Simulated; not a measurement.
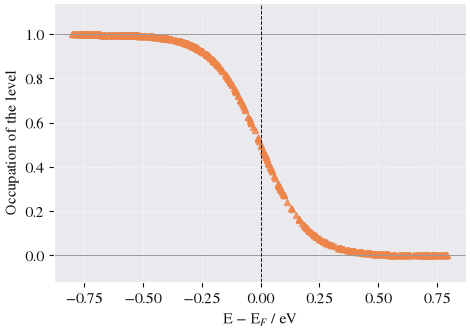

Occupations of the one-electron levels of the k mesh against their energy, from a run on MnPt, space group P4/mmm, 4 atoms in the cell, with the program.

Question: Name the smearing function and its width.

Answer: Fermi-Dirac smearing with a width of 0.1 eV. The occupations stay between 0 and 1 and have long exponential tails; the slope at the Fermi level is 1/(4 × width).

Timing: the run behind this (4 atoms in its input) took 48 s (wall time) on one thread of Arm Neoverse V2. The host was shared, and the program was a development build.
